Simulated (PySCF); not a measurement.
# One shape, several levels: C10H8 (naphthalene)

We compute a comparison of 6 runs (B3LYP/def2-SVP, BHLYP/def2-SVP, BLYP/def2-SVP, SVWN5/def2-SVP, r2SCAN/def2-SVP, revPBE/def2-SVP) of C10H8 (naphthalene). The job is set up through a Python script.

The results are computed with PySCF 2.14.0.

**Experimental background.**

Naphthalene (C₁₀H₈), the single molecule: measured energies and infrared bands

Q: How much energy does it take to ionise the molecule?
A: The ion signal at m/z = 128 sets in at 8.15 ± 0.05 eV when the energy of synchrotron photons is scanned [1]. The molecules were made from 1-indenyl and methyl radicals in a reactor at 1425 K and then expanded supersonically [1]. They were identified as naphthalene because a reference curve for that isomer reproduces the signal, and the onset agrees with the adiabatic ionisation energy which the paper quotes from earlier work [1].

Q: Where does the first electronic excitation begin?
A: The 0–0 band of S₁ ← S₀ was placed at 32028.18 cm⁻¹, or about 4.0 eV, by two-colour resonant ionisation in a supersonic argon beam [4]. It joins the lowest vibrational levels of the two states, so it is to be compared with an adiabatic energy that includes zero-point terms. The figure is roughly 10 cm⁻¹ above the usual gas-phase origin, which is about the size of the correction from air to vacuum wavelengths and may come from it.

Q: Which infrared bands does the cold, isolated molecule show?
A: Ion-dip spectroscopy of molecules cooled in an argon jet gives bands at 618.2, 782.7, 956.0, 1007.7, 1127.4, 1264.0 and 1387.9 cm⁻¹ [2]. The strongest, at 782.7 cm⁻¹, is the out-of-plane bend of all the C–H bonds, and the position is that of the middle component of a triplet [2]. Harmonic frequencies should lie above the measured ones, by roughly 1–3% for bands in this range and about 4% for C–H stretches.

Q: What changes when the molecule sits in water ice?
A: In porous amorphous ice deposited at 20 K, with one naphthalene to 60 waters, reflection-absorption spectra show bands at 798, 1011, 1130, 1213, 1250, 1271, 1390, 1512 and 1599 cm⁻¹ [3]. The band at 798 cm⁻¹ is probably the same bend that lies at 782.7 cm⁻¹ in the jet. The difference of about 15 cm⁻¹ may be due to the surrounding water, so the jet value is the better one for a free molecule.

Q: Are the C–H stretches seen in the ice?
A: Yes, at 3060 and 3072 cm⁻¹, together with a further band at 970 cm⁻¹ [3]. Broad absorption by the ice obscured this group at first, and the three bands were identified in difference spectra, as losses, once hydrogen atoms had consumed part of the naphthalene [3].

Sources

[1] "Molecular mass growth through ring expansion in polycyclic aromatic hydrocarbons via radical–radical reactions" (2019, doi:10.1038/s41467-019-11652-5)
[2] "Anharmonicity in the mid-infrared spectra of polycyclic aromatic hydrocarbons: Molecular beam spectroscopy and calculations" (2019, arXiv:1907.09351)
[3] "Penetration of Non-energetic Hydrogen Atoms into Amorphous Solid Water and their Reaction with Embedded Benzene and Naphthalene" (2022, arXiv:2205.15472)
[4] "High-resolution IR absorption spectroscopy of polycyclic aromatic hydrocarbons: the realm of anharmonicity" (2015, arXiv:1510.04948)

This is context; the session makes no direct comparison.

### Step 1. The structure to begin with

C10H8 has 18 atoms, charge 0, and is taken as a singlet. As SMILES, `c1ccc2ccccc2c1`. The shape is that of a PBE0-D4/def2-TZVP optimisation.

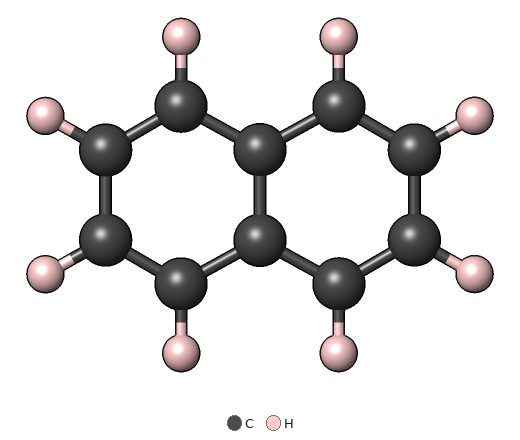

Viewed from a chosen angle; carbon dark grey, hydrogen pink.

### Step 2. A single-point energy at B3LYP/def2-SVP (run 1)

Contents of input.py:

```python
from pyscf import gto, dft

molecule = gto.Mole()
molecule.atom = '''
C      2.842583    -3.745966     0.716679
C      4.110646    -2.169103    -1.011797
C      3.032784     0.047791    -1.785810
C      0.640050     0.795896    -0.872411
C     -0.523284     3.072827    -1.634953
C     -2.842621     3.745929    -0.716735
C     -4.110627     2.169122     1.011835
C     -3.032727    -0.047734     1.785905
C     -0.640012    -0.795858     0.872487
C      0.523265    -3.072827     1.634934
H      3.715598    -5.499141     1.316837
H      5.948707    -2.722245    -1.727058
H      4.004538     1.267175    -3.117387
H      0.458939     4.283272    -2.967002
H     -3.715693     5.499046    -1.317007
H     -5.948669     2.722264     1.727096
H     -4.004481    -1.267099     3.117481
H     -0.458996    -4.283329     2.966908
'''
molecule.unit = 'bohr'
molecule.max_memory = 1860
molecule.verbose = 4
molecule.charge = 0
molecule.basis = 'def2-svp'
molecule.build()

ks = dft.RKS(molecule, xc='b3lyp')
ks.grids.level = 5
ks.conv_tol = 1e-10
ks.kernel()
if not ks.converged:
    ks = ks.newton().run(ks.mo_coeff, ks.mo_occ)

e_final = ks.e_tot
print('E(%s) = %.9f' % ('B3LYP', e_final))
```

Command:

```sh
OMP_NUM_THREADS=1 python input.py
```

Output:

```text
PySCF version 2.14.0

[... 84 lines left out ...]
converged SCF energy = -385.617424062848
E(B3LYP) = -385.617424063
```

Run time: 88 s. Hardware: 1 thread of Intel Xeon at 2.70GHz, shared host; peak memory 1.7 GiB.

### Step 3. The energy at BHLYP/def2-SVP (run 2)

Contents of run.py:

```python
# naphthalene
from pyscf import gto, dft

mol = gto.Mole()
mol.atom = '''
C      1.504230    -1.982280     0.379250
C      2.175260    -1.147840    -0.535420
C      1.604880     0.025290    -0.945010
C      0.338700     0.421170    -0.461660
C     -0.276910     1.626070    -0.865180
C     -1.504250     1.982260    -0.379280
C     -2.175250     1.147850     0.535440
C     -1.604850    -0.025260     0.945060
C     -0.338680    -0.421150     0.461700
C      0.276900    -1.626070     0.865170
H      1.966210    -2.910020     0.696840
H      3.147920    -1.440550    -0.913920
H      2.119110     0.670560    -1.649650
H      0.242860     2.266610    -1.570070
H     -1.966260     2.909970    -0.696930
H     -3.147900     1.440560     0.913940
H     -2.119080    -0.670520     1.649700
H     -0.242890    -2.266640     1.570020
'''
mol.verbose = 3
mol.spin = 0
mol.basis = 'def2-svp'
mol.max_memory = 1860
mol.build()

ks = dft.RKS(mol, xc='bhandhlyp')
ks.conv_tol = 1e-10
ks.grids.level = 5
ks.kernel()
if not ks.converged:
    ks = ks.newton().run(ks.mo_coeff, ks.mo_occ)

e_tot = ks.e_tot
print('Final energy', e_tot)
```

Command:

```sh
OMP_NUM_THREADS=1 python run.py
```

Output:

```text
converged SCF energy = -385.376082953323
Final energy -385.37608295332285
```

Run time: 85 s. Hardware: 1 thread of Intel Xeon at 2.70GHz, shared host; peak memory 1.7 GiB.

Runs 3 to 5 aren't shown in full; the table further down has their settings and results.

### Step 4. The energy at revPBE/def2-SVP (run 6)

Contents of run.py:

```python
from pyscf import gto, dft

system = gto.Mole()
system.atom = '''
C        1.504230      -1.982280       0.379250
C        2.175260      -1.147840      -0.535420
C        1.604880       0.025290      -0.945010
C        0.338700       0.421170      -0.461660
C       -0.276910       1.626070      -0.865180
C       -1.504250       1.982260      -0.379280
C       -2.175250       1.147850       0.535440
C       -1.604850      -0.025260       0.945060
C       -0.338680      -0.421150       0.461700
C        0.276900      -1.626070       0.865170
H        1.966210      -2.910020       0.696840
H        3.147920      -1.440550      -0.913920
H        2.119110       0.670560      -1.649650
H        0.242860       2.266610      -1.570070
H       -1.966260       2.909970      -0.696930
H       -3.147900       1.440560       0.913940
H       -2.119080      -0.670520       1.649700
H       -0.242890      -2.266640       1.570020
'''
system.basis = 'def2-svp'
system.verbose = 4
system.charge = 0
system.max_memory = 1860
system.build()

mf = dft.RKS(system)
mf.xc = 'revpbe'
mf.conv_tol = 1e-10
mf.grids.level = 5
mf.kernel()
if not mf.converged:
    mf = mf.newton().run(mf.mo_coeff, mf.mo_occ)

energy = mf.e_tot
print('E(%s) = %.9f' % ('REVPBE', energy))
```

Command:

```sh
OMP_NUM_THREADS=1 python run.py
```

Output:

```text
PySCF version 2.14.0

[... 90 lines left out ...]
converged SCF energy = -385.512260953715
E(REVPBE) = -385.512260954
```

It took 96 s on 1 thread of Intel Xeon at 2.70GHz, shared host; peak memory 1.7 GiB.

### Step 5. Overview of the runs

```tsv
run	level	energy (Eh)	dipole moment (D)	HOMO energy (eV)	LUMO energy (eV)	wall time
1	B3LYP/def2-SVP	-385.617424	0.00	-6.06	-1.20	88 s
2	BHLYP/def2-SVP	-385.376083	0.00	-6.97	-0.06	85 s
3	BLYP/def2-SVP	-385.431887	0.00	-5.17	-1.67	89 s
4	SVWN5/def2-SVP	-382.079027	0.00	-5.60	-2.11	54 s
5	r2SCAN/def2-SVP	-385.384078	0.00	-5.60	-1.83	2.6 min
6	revPBE/def2-SVP	-385.512261	0.00	-5.35	-1.83	96 s
```

### Step 6. Outcome

| quantity | value |
| --- | --- |
| run 6: total energy | -385.51226 Eh |
| run 6: dipole moment | 0.00 D |
| run 6: HOMO energy | -5.35 eV |
| run 6: LUMO energy | -1.83 eV |
| run 6: HOMO–LUMO gap | 3.53 eV |

In words: The HOMO–LUMO gap runs from 3.49 eV (SVWN5/def2-SVP) to 6.91 eV (BHLYP/def2-SVP). Totals of different functionals can't be ranked against each other. All runs together took 9.5 min, the longest 2.6 min.
